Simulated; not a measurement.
# Field-gradient calculation of SrTl

System: SrTl (2 atoms in the cell).
Method: DFT, r2SCAN, PAW with the program's default frozen-core files, scalar-relativistic, no spin polarisation.

The structure derives from an entry of the Crystallography Open Database. Its volume is 0.96 times that of the source entry. It belongs to a series of runs on one base structure; here: functional r2scan, volume scaled by 0.96, PAW files.

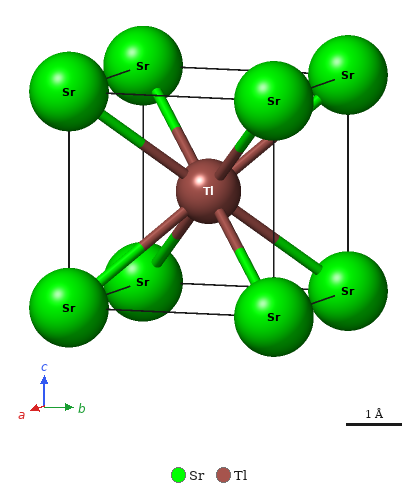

Fig. 1: The structure as given in the input (ball-and-stick view of the cell of the calculation, seen slightly off an axis). An atom can appear more than once, as a periodic image.

Input
```yaml
crystal:
  lattice:
    - [3.9775068335, 0.0, 0.0]
    - [0.0, 3.9775068335, 0.0]
    - [0.0, 0.0, 3.9775068335]
  atoms:
    - { symbol: Sr, position: [0.0, 0.0, 0.0] }
    - { symbol: Tl, position: [0.5, 0.5, 0.5] }
kpoints:
  mp_grid: { grid: [8, 8, 8] }
scf:
  occupations: { method: fermi_dirac, width: 0.05 }
hamiltonian:
  xc: r2scan
  pseudopotentials: { kind: paw }
output:
  forces: true
  stress: true
  eigenvalues: true
  efg: { contact_densities: true }
  write_density: true
  write_potential: true
  elf: true
  volumetric_format: npy
```

Command:
```bash
dft run input.yaml --threads 1 --pin off --max-ram 2048MiB --backend cpu --events-out ev --progress --plain --runs-dir out
```

What the program printed
```
Sr, Tl: output.efg is read without spin–orbit coupling, which moves field gradients at and beside such atoms by some per cent and up to a factor of two; PAW files take it under magnetization.noncollinear and magnetization.spin_orbit
Engine: dft, aarch64-unknown-linux-gnu
Pseudopotentials: kind: paw
Pseudopotential: Sr, paw, valence charge 10, recommended cutoff 500 eV (meta_gga), Sr.paw
Pseudopotential: Tl, paw, valence charge 13, recommended cutoff 500 eV (meta_gga), Tl.paw
Functional definition: r2SCAN
  parameter k0 = 0.174
  parameter k1 = 0.065
  parameter a1 = 4.9479
  exchange = r2scan_x(k0 = k0, k1 = k1, a1 = a1)
  correlation = r2scan_c
Crystal: 2 atoms, lattice volume = 62.926 Å³
Basis set: ecut = 500 eV, 1575 PW (Γ), exchange–correlation on 120×120×120 points (64 copies of the dense FFT grid, shifted against one another)
Bands: 16, of which v1, the nominal top of the filled ones, is band 12 counted from 1 (11 counted from 0)
Symmetry: 48 space group operations
Space group: Pm-3m (ITA 221), of the structure as read, at distance tolerance 4.0e-5 Å
k-points: 35 of 512
Non-local potential: Sr, projectors of the file, l = 0: 3, l = 1: 2, l = 2: 2
Non-local potential: Tl, projectors of the file, l = 0: 2, l = 1: 2, l = 2: 2, l = 3: 1
PAW form: soft (Blöchl's): semilocal exchange-correlation on the pseudo side does not see the compensation charge
PAW frozen core: Sr, regenerated for the run's functional (the file was generated under x = pbe(κ = 0.804, μ = 0.2195149727645171), c = pbe(β = 0.06672455060314922))
PAW frozen core: Tl, regenerated for the run's functional (the file was generated under x = pbe(κ = 0.804, μ = 0.2195149727645171), c = pbe(β = 0.06672455060314922))
PAW one-centre angular grid: Sr, 302 points (default); XC on 160 Gauss nodes
PAW one-centre angular grid: Tl, 590 points (default); XC on 160 Gauss nodes
Initial density: superposition of atomic densities (neutral atoms: chi_scale 0, normalization atom), corrected by the library's trained network
Initial wavefunctions: pseudopotential atomic-orbital guess
Functional: x = r2scan, c = r2scan; τ floored in thin density (d = 2e-4 eV/Å³)
SCF iter   1: F=—  HF=-15014.665552 eV  |F-HF|=—  |Δ(HF+E_count)|=         —  Δρ=7.21e-3  dr2=4.44e-2  dr2_τ=1.62e-2  ethr=1.77e-3  ⟨swp⟩=7.7  Hψ=3758  notcnv=0
preconditioner: auto → Resta (q_TF=auto, 2.307 Å⁻¹)  ε∞=3.0  [insulator: Δε(μ)=0.139 eV  Ē_g=15.101 eV  σ=0.050 eV  W_gap=0.58  n_scr=18 (ndim 8)  ℏωp=21.5 eV  f_vac=0.000  D(μ)=1.44/eV (n_scr^D=6)  ε∞_Penn≈3.0]
SCF iter   2: F=—  HF=-15014.714251 eV  |F-HF|=—  |Δ(HF+E_count)|=   4.87e-2  Δρ=2.35e-3  dr2=5.33e-3  dr2_τ=9.85e-4  ethr=1.93e-4  ⟨swp⟩=2.9  Hψ=1302  notcnv=0  defer=5
SCF iter   3: F=—  HF=-15014.714261 eV  |F-HF|=—  |Δ(HF+E_count)|=   1.07e-5  Δρ=1.01e-3  dr2=9.56e-4  dr2_τ=5.93e-5  ethr=2.32e-5  ⟨swp⟩=2.7  Hψ=941  notcnv=0  defer=5
SCF iter   4: F=—  HF=-15014.714430 eV  |F-HF|=—  |Δ(HF+E_count)|=   1.69e-4  Δρ=1.91e-4  dr2=2.41e-5  dr2_τ=2.26e-6  ethr=4.16e-6  ⟨swp⟩=2.9  Hψ=987  notcnv=0  defer=5
SCF iter   5: F=—  HF=-15014.714438 eV  |F-HF|=—  |Δ(HF+E_count)|=   7.79e-6  Δρ=3.70e-5  dr2=7.21e-7  dr2_τ=1.12e-7  ethr=1.05e-7  ⟨swp⟩=2.0  Hψ=828  notcnv=0  defer=5
SCF iter   6: F=-15014.714439 eV  HF=-15014.714439 eV  |F-HF|=3.25e-8  |Δ(HF+E_count)|=   1.56e-6  Δρ=5.89e-6  dr2=2.01e-8  dr2_τ=1.75e-9  ethr=4.35e-10  ⟨swp⟩=13.9  Hψ=4960  notcnv=0
SCF 1 converged in 6 iterations: F = -15014.714439 eV  dr2 = 2.01e-8
  Residual-converged pass: ⟨swp⟩=1.0  Hψ=701  notcnv=0  max |occ|·‖R‖ = 7.0e-9 eV (tolerance 1.0e-8 eV)  dr2=2.01e-8  dr2_τ=1.75e-9  dr2_onsite=1.74e-9  max |Δocc| = 2.1e-10
  greatest PAW one-centre occupation: 0.989 electrons in one spin orbital (limit 2), on the Sr atom at site 0 (counted from 0), in its partial waves of l = 0
SCF converged after 6 iterations
Free energy (F): -15014.714439 eV
Harris-Foulkes:  -15014.714439 eV  (|F-HF|=3.25e-8)
Internal energy: -15014.702457 eV  (E = F + TS)
E sigma→0 (E₀):  -15014.708448 eV
Entropy (-TS):   -0.011983 eV (-5.991 meV/atom)
Fermi energy:    9.498832 eV
--- Per-component energies (eV) ---
  E_band       = -102.957281
  E_kinetic    = 581.625070
  E_local      = -1564.789415  (includes V_loc(G=0)·N_el)
  E_nonlocal   = 517.834146
  E_hartree    = 499.240493
  E_xc         = -381.812892
  E_vxc        = -334.589593  (∫ρ·V_xc dr)
  E_paw        = -12908.719967  (= ΣΔE_a)
  E_vpaw       = -323.287247  (= ΣTr[D̂ρ^β])
  E_aug_tail   = 0.000016  (compensation charges beyond the density's cutoff)
  E_vtau       = 21.765441  (kinetic-family band-sum trace: ∫τ·v_τ [+ j·A + Jᵃ·Aᵃ] dr)
  E_ewald      = -1758.973633
  E_core_change = 0.893724  (= ΣΔE_core)
  E_smearing   = -0.011983  (= −TS)
  E_closure    = 0.000000  (closes the sum)
  Σ components = -15014.714439   (vs F -15014.714439, Δ=0.00e0)
--- Forces (eV/Å), atoms counted from 1 ---
  atom   1  Sr    -0.00000000     0.00000000     0.00000000
  atom   2  Tl     0.00000000    -0.00000000    -0.00000000
  max |Σ_I F_I| component: 2.10e-29 eV/Å
--- Stress (GPa, compression-positive) ---
        2.264800       0.000000       0.000000
       -0.000000       2.264800       0.000000
        0.000000       0.000000       2.264800
  P = ⅓ Tr σ = 2.2648 GPa (22.648 kbar)
--- PAW observables at the nuclei: V_zz in 10²¹ V/m², potentials from the cell's mean, atoms counted from 1 ---
  atom   1  Sr V_zz =    +0.000000   η = 0.0000   by run symmetry: forbidden
            electrostatic potential = -5510.805402 V   contact ρ = 400766.241501 e/Å³
  atom   2  Tl V_zz =    +0.000000   η = 0.0000   by run symmetry: forbidden
            electrostatic potential = -17133.560922 V   contact ρ = 15276973.058837 e/Å³
--- Band table (eV; the first three rows and the last of 35) ---
  k-point 0: bands = ["-27.5949", "-8.9317", "-8.9317", "-8.9317", "-2.5326", "-2.5326", "-2.3786", "-2.3786", "-2.3786", "1.0350", "11.0237", "11.0237", "12.6121", "12.6121", "12.6121", "15.1149"]
  k-point 1: bands = ["-27.5929", "-8.9719", "-8.9295", "-8.9295", "-2.5295", "-2.5037", "-2.3828", "-2.3828", "-2.3772", "1.2073", "10.2428", "11.0776", "12.3421", "12.3421", "12.5585", "15.1511"]
  k-point 2: bands = ["-27.5881", "-9.0669", "-8.9243", "-8.9243", "-2.5222", "-2.4343", "-2.3926", "-2.3926", "-2.3736", "1.6894", "8.5653", "11.2194", "11.8410", "11.8410", "13.3075", "15.1443"]
  k-point 34: bands = ["-27.5558", "-9.1163", "-9.1163", "-9.1163", "-2.4455", "-2.4455", "-2.4455", "-2.2179", "-2.2179", "4.6737", "7.8362", "7.8362", "7.8362", "14.5328", "14.5328", "14.5328"]
```

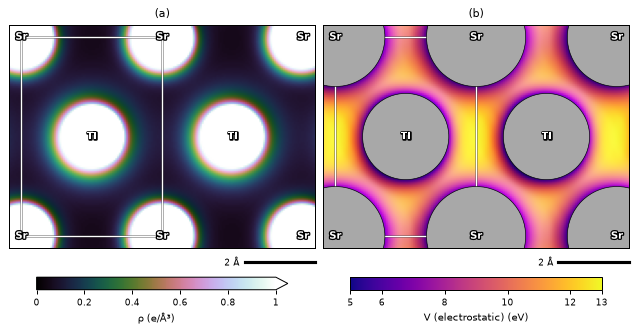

Fig. 2: (a) valence electron density; (b) electrostatic potential (local pseudopotential plus Hartree) felt by an electron on the (110) plane of the conventional cell. Grey discs, where drawn, cover atomic cores. Sr–Tl (3.44 Å): the density is about 0.1 e/Å³ at the midpoint. Away from the nuclei the density in this plane falls to 0.04 e/Å³ at its lowest. Outside the cores the potential energy rises away from the atoms and is highest about 2.0 Å from the nearest atoms; outside the discs it spans about 7 eV, and its zero is arbitrary. Core electrons are frozen (PAW), so the fields are smoothed inside the atomic spheres.

Results in brief

- outcome: converged
- space group (tolerance 0.01 Å): Pm-3m (221)
- electrons treated: 23
- free energy: −15014.7144 eV
- Fermi energy: 9.499 eV
- pressure: 2.26 GPa
- field gradient V_zz (10²¹ V/m²): zero at all sites
- largest force (length of the vector): under 0.001 eV/Å
- hardware: 1 thread of Arm Neoverse V1, 24 GiB of memory available, shared host
- wall time: 10 s
- peak memory: 0.47 GiB

Remarks

Warnings of the run: the field gradients leave out spin–orbit coupling. Spin–orbit coupling is left out, which matters for Tl.
